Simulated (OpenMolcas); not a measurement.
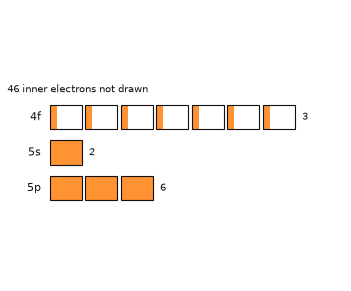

**Figure 1.** The outer shells of the leading configuration of the lowest level: a box for each of the 2l + 1 orbitals, shaded by the share of the shell that is filled, with the electron count at the right.

**Nd³⁺: multiconfigurational calculation (part 1 of 2)**

System: Nd³⁺, among 3 point charges of −0.5 e at 2.64 Å, trigonal planar (D3h), whose field is part of the energies.
Method: state-averaged CASSCF, active space 3 electrons in the shell 4f, basis ANO-RCC-VTZP, DKH2 scalar Hamiltonian, spin-orbit coupling by RASSI with atomic mean-field integrals (OpenMolcas).

The input:
```
&GATEWAY
Coord
1

Nd 0.0 0.0 0.0
Basis=ANO-RCC-VTZP
Group=NoSym
NoMove
AngMom=0.0 0.0 0.0
AMFI
XField
3 Angstrom 0
2.640000 0.000000 0.000000 -0.500000
-1.320000 2.286307 0.000000 -0.500000
-1.320000 -2.286307 0.000000 -0.500000
&SEWARD
&RASSCF
FileOrb=start.orb
Symmetry=1
Spin=4
nActEl=3 0 0
Inactive=27
Ras2=7
CIRoot=35 35 1
SDav=35
CIMx=300
Iter=120 100
PrWF=0.3
OrbListing=Nothing
MaxOrb=0
>>> COPY $Project.JobIph JOB001
&RASSCF
FileOrb=start.orb
Symmetry=1
Spin=2
nActEl=3 0 0
Inactive=27
Ras2=7
CIRoot=112 112 1
SDav=112
CIMx=300
Iter=120 100
PrWF=0.3
OrbListing=Nothing
MaxOrb=0
CIOnly
>>> COPY $Project.JobIph JOB002
&RASSI
NrOfJobIphs=2 35 89
1 2 3 4 5 6 7 8 9 10 11 12 13 14 15 16 17 18 19 20 21 22 23 24 25 26 27
28 29 30 31 32 33 34 35
1 2 3 4 5 6 7 8 9 10 11 12 13 14 15 16 17 18 19 20 21 22 23 24 25 26 27
28 29 30 31 32 33 34 35 36 37 38 39 40 41 42 43 44 45 46 47 48 49 50 51
52 53 54 55 56 57 58 59 60 61 62 63 64 65 66 67 68 69 70 71 72 73 74 75
76 77 78 79 80 81 82 83 84 85 86 87 88 89
IphNames
JOB001
JOB002
EJob
SpinOrbit
DIPRint=1.0
SOCoupling=1000.0
Subsets=2
Property=9
'ANGMOM' 1 'ANGMOM' 2 'ANGMOM' 3 'MLTPL  1' 1 'MLTPL  1' 2 'MLTPL  1' 3
'AMFI' 1 'AMFI' 2 'AMFI' 3
SOProperty=3
'ANGMOM' 1 'ANGMOM' 2 'ANGMOM' 3
```

The file start.orb holds starting orbitals from an earlier step. A driver script formed the levels outside the program, from RASSI's spin-orbit matrix and the active-space energies, averaged over the components of each term or state.

The program's output (extracts):
```
--- SEWARD ---
Basis set label: ND.ANO-RCC...8S7P5D3F2G1H.

      Electronic valence basis set:
      ------------------
      Associated Effective Charge  60.000000 au
      Associated Actual Charge     60.000000 au
      Nuclear Model: Point charge

      Shell  nPrim  nBasis  Cartesian Spherical Contaminant
         s      25       8        X
         p      22       7        X
         d      15       5                 X
         f      11       3                 X
         g       4       2                 X
         h       2       1                 X
                  Relativistic Douglas-Kroll-Hess integrals:
                    - DKH order of Hamiltonian: 2
                    - DKH order of Properties : 0
                  Atomic mean-field integrals
--- RASSCF ---
Wave function specifications:
      -----------------------------

      Number of closed shell electrons          54
      Number of electrons in active shells       3
      Max number of holes in RAS1 space          0
      Max nr of electrons in RAS3 space          0
      Number of inactive orbitals               27
      Number of active orbitals                  7
      Number of secondary orbitals              70
      Spin quantum number                      1.5
      State symmetry                             1
Orbital specifications:
      -----------------------

      Symmetry species                           1
                                                 a
      Frozen orbitals                            0
      Inactive orbitals                         27
      Active orbitals                            7
      RAS1 orbitals                              0
      RAS2 orbitals                              7
      RAS3 orbitals                              0
      Secondary orbitals                        70
      Deleted orbitals                           0
      Number of basis functions                104
      Number of CSFs                            35
      Number of root(s) required                35
      Iter CI   SX   CI       RASSCF       Energy    max ROT     max BLB   max BLB  Level Ln srch  Step   QN
          iter iter root      energy       change     param      element    value   shift minimum  type update
 Nr of preliminary CI iterations:   1
      Total energies have been shifted. Add                -9000.00 au
        1   1   10    0  -615.48095780    0.00E+00  -8.01E-02   26  42 1 -2.04E-01*  0.28   0.00    SX    NO
        2   1   10    0  -615.56030233   -7.93E-02* -4.24E-02   23  56 1  8.20E-02*  0.52   0.00    SX    NO
        3   1   10    0  -615.57278596   -1.25E-02* -1.43E-02   15  37 1 -3.20E-02*  0.42   0.00    SX    NO
        4   1    9    0  -615.57464095   -1.85E-03* -7.62E-03   23  56 1  1.35E-02*  0.46   0.00    SX    NO
        5   1    9    0  -615.57499468   -3.54E-04* -2.00E-03   21  54 1 -5.79E-03*  0.45   0.71    QN   YES
        6   1    7    0  -615.57507239   -7.77E-05*  1.93E-04   26  39 1  7.22E-04*  0.45   1.03    QN   YES
        7   1    7    0  -615.57507320   -8.11E-07*  8.91E-05   26  39 1  2.13E-04*  0.45   1.46    LS   YES
        8   1    6    0  -615.57507329   -8.97E-08* -3.09E-05   25  51 1  9.99E-05   0.45   1.00    QN   YES
        9   1    5    0  -615.57507331   -2.42E-08* -1.97E-05   26  47 1 -4.66E-05   0.45   1.27    QN   YES
       10   1    5    0  -615.57507331   -3.11E-09  -6.91E-06   26  47 1 -1.28E-05   0.45   1.27    QN   YES
      Convergence after 10 iterations
       11   1    5    0  -615.57507331   -3.47E-10  -6.91E-06   24  37 1  2.19E-06   0.45   1.27    QN   YES
      Natural orbitals and occupation numbers for root  1
      sym 1:   0.282156   0.162894   0.669131   0.787403   0.162894   0.669131   0.266391
      Natural orbitals and occupation numbers for root  2
      sym 1:   0.033760   0.421729   0.401778   0.782283   0.578192   0.564678   0.217581
      Natural orbitals and occupation numbers for root  3
      sym 1:   0.594934   0.231815   0.767983   0.405018   0.036913   0.595689   0.367648
::    RASSCF root number  1 Total energy:  -9615.64182474
::    RASSCF root number  2 Total energy:  -9615.64178293
::    RASSCF root number  3 Total energy:  -9615.64178293
::    RASSCF root number  4 Total energy:  -9615.64166870
::    RASSCF root number  5 Total energy:  -9615.64166870
::    RASSCF root number  6 Total energy:  -9615.64153531
::    RASSCF root number  7 Total energy:  -9615.64147279
::    RASSCF root number  8 Total energy:  -9615.64132234
::    RASSCF root number  9 Total energy:  -9615.64132234
::    RASSCF root number 10 Total energy:  -9615.64113617
::    RASSCF root number 11 Total energy:  -9615.64113617
::    RASSCF root number 12 Total energy:  -9615.64089647
::    RASSCF root number 13 Total energy:  -9615.64089619
::    RASSCF root number 14 Total energy:  -9615.57594983
::    RASSCF root number 15 Total energy:  -9615.57591685
::    RASSCF root number 16 Total energy:  -9615.57509731
::    RASSCF root number 17 Total energy:  -9615.57507873
::    RASSCF root number 18 Total energy:  -9615.57507873
::    RASSCF root number 19 Total energy:  -9615.57462453
::    RASSCF root number 20 Total energy:  -9615.57462453
::    RASSCF root number 21 Total energy:  -9615.57445687
::    RASSCF root number 22 Total energy:  -9615.53726564
::    RASSCF root number 23 Total energy:  -9615.53721963
::    RASSCF root number 24 Total energy:  -9615.53720998
::    RASSCF root number 25 Total energy:  -9615.53720998
::    RASSCF root number 26 Total energy:  -9615.53712960
::    RASSCF root number 27 Total energy:  -9615.53712960
::    RASSCF root number 28 Total energy:  -9615.53706028
::    RASSCF root number 29 Total energy:  -9615.53706028
::    RASSCF root number 30 Total energy:  -9615.53703861
--- RASSCF ---
Wave function specifications:
      -----------------------------

      Number of closed shell electrons          54
      Number of electrons in active shells       3
      Max number of holes in RAS1 space          0
      Max nr of electrons in RAS3 space          0
      Number of inactive orbitals               27
      Number of active orbitals                  7
      Number of secondary orbitals              70
      Spin quantum number                      0.5
      State symmetry                             1
Orbital specifications:
      -----------------------

      Symmetry species                           1
                                                 a
      Frozen orbitals                            0
      Inactive orbitals                         27
      Active orbitals                            7
      RAS1 orbitals                              0
      RAS2 orbitals                              7
      RAS3 orbitals                              0
      Secondary orbitals                        70
      Deleted orbitals                           0
      Number of basis functions                104
      Number of CSFs                           112
      Number of root(s) required               112
      Iter CI   SX   CI       RASSCF       Energy    max ROT     max BLB   max BLB  Level Ln srch  Step   QN
          iter iter root      energy       change     param      element    value   shift minimum  type update
 Nr of preliminary CI iterations:   1
        1   1    0    0 -9615.47476510    0.00E+00   0.00E+00   34  68 1 -7.45E-03*  0.00   0.00    SX    NO
      Natural orbitals and occupation numbers for root  1
      sym 1:   0.391349   0.457560   0.440440   0.422855   0.457559   0.440940   0.389298
      Natural orbitals and occupation numbers for root  2
      sym 1:   0.391349   0.457559   0.440940   0.422855   0.457560   0.440440   0.389298
      Natural orbitals and occupation numbers for root  3
      sym 1:   0.406480   0.418766   0.406777   0.500414   0.426759   0.426744   0.414060
::    RASSCF root number  1 Total energy:  -9615.57622561
::    RASSCF root number  2 Total energy:  -9615.57622561
::    RASSCF root number  3 Total energy:  -9615.57613372
::    RASSCF root number  4 Total energy:  -9615.57613372
::    RASSCF root number  5 Total energy:  -9615.57609384
::    RASSCF root number  6 Total energy:  -9615.57609232
::    RASSCF root number  7 Total energy:  -9615.57609156
::    RASSCF root number  8 Total energy:  -9615.57608939
::    RASSCF root number  9 Total energy:  -9615.57608939
::    RASSCF root number 10 Total energy:  -9615.57608496
::    RASSCF root number 11 Total energy:  -9615.57608496
::    RASSCF root number 12 Total energy:  -9615.55516868
::    RASSCF root number 13 Total energy:  -9615.55516868
::    RASSCF root number 14 Total energy:  -9615.55464916
::    RASSCF root number 15 Total energy:  -9615.55464709
::    RASSCF root number 16 Total energy:  -9615.55428507
::    RASSCF root number 17 Total energy:  -9615.55428507
::    RASSCF root number 18 Total energy:  -9615.55407339
::    RASSCF root number 19 Total energy:  -9615.55407339
::    RASSCF root number 20 Total energy:  -9615.55400376
::    RASSCF root number 21 Total energy:  -9615.54397417
::    RASSCF root number 22 Total energy:  -9615.54391154
::    RASSCF root number 23 Total energy:  -9615.54391154
::    RASSCF root number 24 Total energy:  -9615.54372594
::    RASSCF root number 25 Total energy:  -9615.54372594
::    RASSCF root number 26 Total energy:  -9615.54342712
::    RASSCF root number 27 Total energy:  -9615.54342033
::    RASSCF root number 28 Total energy:  -9615.54301455
::    RASSCF root number 29 Total energy:  -9615.54301455
::    RASSCF root number 30 Total energy:  -9615.54251116
```

(Continued in part 2.) Outcome of the run: converged.

Timing: the OpenMolcas run behind this took 1.9 min (wall time) on one thread (processor not recorded).
